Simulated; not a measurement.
# Al2O3 (R-3c): V_Al-H, q = −2, part 2 of 2

Wanted: the geometry of V_Al-H at charge −2 in Al2O3 (R-3c), and the states that it brings. We take a cell of 80 host atoms with 1 Al taken out and 1 H put in.

Plane-wave PAW DFT, PBEsol; relaxation and single points of a defect supercell at fixed charge in a uniform background.

So far. Step 2 (Geometry, PBEsol): Neighbours of the added atoms: H80: O48 1.00, O25 2.11, O19 2.21 Å.

**3. Levels and charges at this geometry**

Level of this step: plane-wave PAW DFT, PBEsol; single point of a charged defect supercell on the structure relaxed with PBEsol; PAW set soft_1.

The relaxed structure is kept and the sampling changed to a 2×2×2 shifted mesh. This run also reports how far each state near the gap is spread.

The sampling is now a 2×2×2 shifted mesh.

qm2.point/input.yaml reads:

```yaml
crystal:
  checkpoint: "../qm2.relax.run"
  host: checkpoint
total_charge: -2
basis:
  ecutwfc: 420
  xc_grid: 2
hamiltonian:
  xc: pbesol
  pseudopotentials: { kind: paw, paw: { folder: soft_1 }, xc_functional: pbe }
kpoints:
  mp_grid: { grid: [2, 2, 2], shift: [0.5, 0.5, 0.5] }
scf:
  occupations: { method: fermi_dirac, width: 0.01 }
  max_iter: 60
output:
  forces: true
  eigenvalues: true
  charged_corrections:
    epsilon: [3.29, 3.29, 3.26]
    static_epsilon: [9.66, 9.66, 11.75]
    defect_position: [0.426023, 0.426023, 0.426023]
  eigenstates: { localisation: true }
  populations: true
checkpoint:
  read: "../qm2.relax.run"
  write: "../qm2.point.run"
  compress: false
  write_wavefunctions: false
  write_every: 100000
```

The run is started by

```bash
> dft run input.yaml --threads 4 --pin off --max-ram 7536MiB --backend cpu --events-out ev --progress --plain --runs-dir out
```

Numbers of over 12 decimals in the logs are rounded to 6 here.

Log:

```text
[...]
crystal.checkpoint: the structure is that of <dir>, a `relax` run, at its step 8: its result, under pbesol at a charge of -2 e; 80 atoms read, 0 with a starting moment; crystal.structure_sha256 for this input is
[...]
Crystal: 80 atoms, lattice volume = 684.717 Å³
Basis set: ecut = 420 eV, 13355 PW (Γ), exchange–correlation on 144×144×144 points (8 copies of the dense FFT grid, shifted against one another)
Bands: 272, of which v1, the nominal top of the filled ones, is band 192 counted from 1 (191 counted from 0)
Symmetry: 1 space group operations
[...]
k-points: 4 of 8 (time reversal used)
[...]
SCF iter   6: F=-43297.557312 eV  HF=-43297.557312 eV  |F-HF|=2.04e-9  |Δ(HF+E_count)|=   6.65e-8  Δρ=1.17e-6  dr2=7.55e-9  ethr=2.60e-11  ⟨swp⟩=3.0  Hψ=3563  notcnv=0
SCF 1 converged in 6 iterations: F = -43297.557312 eV  dr2 = 7.55e-9
[...]
SCF converged after 6 iterations
Free energy (F): -43297.557312 eV
[...]
Internal energy: -43297.557312 eV  (E = F + TS)
E sigma→0 (E₀):  -43297.557312 eV
Fermi energy:    10.754940 eV
[...]
--- Forces (eV/Å), atoms counted from 1 ---
  atom   1  Al     0.00020302    -0.00198116    -0.00086825
  atom   2  Al    -0.00105317    -0.00060250     0.00300739
  [... 14 atoms left out ...]
  atom  17  O     -0.00453314     0.00505485     0.00632532
  [... 1 atom left out ...]
  atom  19  O     -0.00448454     0.01227562    -0.01375914
  [... 4 atoms left out ...]
  atom  24  O      0.00242558    -0.00019460     0.00657475
  atom  25  O      0.01657547    -0.00498428    -0.01816568
  [... 6 atoms left out ...]
  atom  32  Al     0.00093691     0.00132276     0.00009839
  [... 13 atoms left out ...]
  atom  46  O     -0.00811142    -0.00181596     0.00600417
  [... 1 atom left out ...]
  atom  48  O      0.02455879    -0.00646037     0.00109605
  [... 13 atoms left out ...]
  atom  62  Al     0.00112762    -0.00071086     0.00125854
  [... 17 atoms left out ...]
  atom  80  H     -0.03354863    -0.00190994     0.00427815
  max |Σ_I F_I| component: 5.25e-6 eV/Å
[...]
F Makov-Payne    = n/a  (the rows are of the electrons' constant alone; dft place-levels tells what screens the charge)
[...]
--- Band table (eV) ---
[...]
[... further k-points left out ...]
--- Löwdin populations: 80 sites ---
  site symbol       q [e]
     0     Al      1.7651
     1     Al      1.7625
  [... 14 atoms left out ...]
    16      O      6.8291
  [... 1 atom left out ...]
    18      O      6.8343
  [... 4 atoms left out ...]
    23      O      6.8282
    24      O      6.8317
  [... 6 atoms left out ...]
    31     Al      1.7532
  [... 13 atoms left out ...]
    45      O      6.8329
  [... 1 atom left out ...]
    47      O      6.6637
  [... 13 atoms left out ...]
    61     Al      1.7569
  [... 17 atoms left out ...]
    79      H      0.5862
  spilling = 0.008096 (of n_electrons = 384.000000)
```

Elapsed: 59 s, on 4 threads of Intel Xeon Platinum 8259CL at 2.50GHz (Skylake/Cascade Lake), shared host; peak memory 3.5 GiB; 3.5 min of CPU time.

In the SCF lines HF is the Harris–Foulkes energy and dr2 the Hartree energy of the density residual, in eV; the loop may stop once dr2 is under the threshold and the program's other checks hold. Hψ counts applications of the Hamiltonian.

Under PBEsol at a 2×2×2 shifted mesh the largest force component on this structure is 0.03 eV/Å.

From eigenstates.tsv, first k-point; energies on the run's zero. The participation number counts the atoms that a state is spread over, of 80; bands count from 0.

| spin | band | energy (eV) | occupation | participation | largest share on | share |
| --- | --- | --- | --- | --- | --- | --- |
| both | 186 | 7.176 | 2.00 | 33.1 | O19 | 0.07 |
| both | 187 | 7.377 | 2.00 | 10.1 | O25 | 0.25 |
| both | 188 | 7.643 | 2.00 | 7.3 | O17 | 0.30 |
| both | 189 | 7.684 | 2.00 | 6.9 | O46 | 0.30 |
| both | 190 | 7.758 | 2.00 | 3.7 | O24 | 0.50 |
| both | 191 | 7.873 | 2.00 | 7.4 | O19 | 0.27 |
| both | 192 | 13.632 | 0.00 | 78.8 | O57 | 0.02 |
| both | 193 | 15.103 | 0.00 | 78.2 | H80 | 0.02 |
| both | 194 | 16.104 | 0.00 | 62.3 | H80 | 0.04 |
| both | 195 | 16.241 | 0.00 | 46.1 | H80 | 0.09 |
| both | 196 | 16.338 | 0.00 | 70.9 | Al53 | 0.02 |

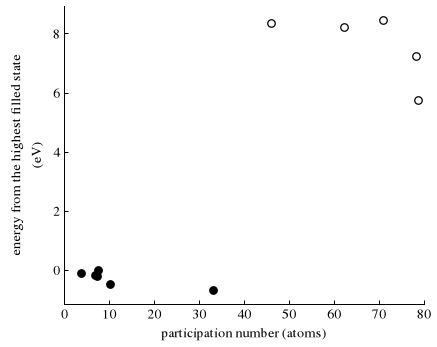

States next to the filling edge at the first k-point: energy against spread. Filled marks are occupied, open marks empty.

Under PBEsol at the first k-point of a 2×2×2 shifted mesh, the highest filled state is spread over 7 of 80 atoms, and the lowest empty one, 5.76 eV above it, is spread over 79 of 80 atoms.

Löwdin populations of the atoms near the centre, and their excess over far atoms of the same element, which can also hold differences between inequivalent host sites (the log counts sites from 0):

| atom | distance from the centre (Å) | electrons | excess |
| --- | --- | --- | --- |
| H80 | 1.02 | 0.586 | - |
| O48 | 1.87 | 6.664 | -0.118 |
| O25 | 1.96 | 6.832 | 0.050 |
| O19 | 1.97 | 6.834 | 0.052 |
| O46 | 2.11 | 6.833 | 0.051 |
| O17 | 2.12 | 6.829 | 0.047 |
| O24 | 2.12 | 6.828 | 0.046 |
| Al1 | 2.45 | 1.765 | 0.003 |

From the caveats of place-levels on the PBEsol run of this state at a 2×2×2 shifted mesh, each cut to its opening words:

- charge −2: it parts from the run at its places by a charge that spreads by about 2.5 Å along one vector (1.4 Å or more is wide), by its potential at epsilon [3.29, 3.29, [...]
- charge −2: its displacements don't fall off away from the defect: farther atoms stand 0.017 Å off the host's places

**4. Summary of results**

```
charge                                                                 : −2
total moment                                                           : none, the run has no spin polarisation
energy gained in the first finished relaxation of this state as set up : 4.77 eV, from the start as set up
largest displacement from the places given at the start                : 0.40 Å
atoms nearest to the centre                                            : H 1.02, O 1.87, O 1.96, O 1.97, O 2.11, O 2.12, O 2.12 Å
highest filled state at the first k-point                              : spread over 7 of 80 atoms
lowest empty state at the first k-point                                : 5.76 eV above it, spread over 79 of 80 atoms
```

What this shows: At charge −2 the cell relaxes by 4.77 eV from its start (a figure that depends in part on that start) in its first finished relaxation; after the last one (PBEsol) atoms stand up to 0.40 Å from the places given at the start; at the first k-point the highest filled state is spread over 7 of 80 atoms and the lowest empty one lies 5.76 eV above it. place-levels (PBEsol) holds charge −2 at 0 μB (lowest) and 2 μB (6.37 eV over the lowest), and puts (−1/−2) at 1.17 eV above the valence top, with a gap of 6.04 eV. The energy fell by 4.766 eV from the randomly displaced start; against the sites as typed, H80 ends farthest off, by 0.40 Å, once the mean shift is taken out. Against a neutral run at the same places, place-levels reads the difference in charge as wide (2.51 Å where it is widest against the cell, wide from 1.36 Å); the carrier so read can be that of either run. Keep in mind: PBEsol makes the gap too small and tends to spread out bound carriers.

[Logs are printed without paths, hosts, clocks, repeated set-up lines and the standing remarks that a program may print on its own settings, such as how far it seeks lower states.]

[Hosts, paths, dates, database ids (printed as entryN), source tags and the programs' standing remarks are cut or masked in the printed files.]

[A defect's name tells the site on which it was built; relaxed atoms can leave that site.]

[For some hosts the program warned that the k-mesh of the response run may be too coarse for force constants and the static dielectric constant; such warnings are not shown here.]
